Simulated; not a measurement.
# Soft modes of N₂

N₂, hexagonal, space group P6₃/mmc (No. 194); a = 2.508 Å and c = 2.401 Å. The phonons were computed with LDA by linear response on a 6 × 6 × 4 mesh of wavevectors (a plane-wave cutoff of 420 eV and 18 × 18 × 16 k-points), at the computed lattice constants.

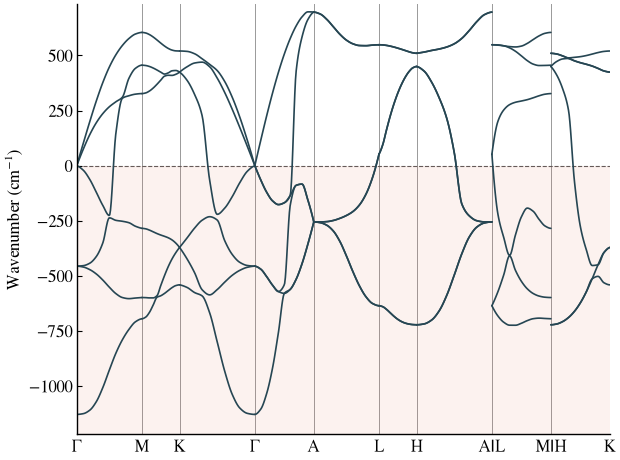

What lies below zero in the plot are imaginary frequencies. Five branches dip below zero; the softest mode has 1129i cm⁻¹, at Γ. A static lattice of this kind isn't a minimum of the energy with LDA: displacing the atoms along the softest mode lowers it. Interpolated over the whole Brillouin zone, roughly 48 % of the modes are imaginary. Vibrations at finite temperature, which this calculation leaves out, can still hold such a structure together.

Whether N₂ takes this structure at room conditions isn't tested here.

Run time: 7.4 min on 4 threads of Arm Neoverse N1, shared host (DFPT phonons, LDA, N, 2 atoms, k-mesh 18×18×16, cutoff 420 eV, q-mesh 6×6×4).
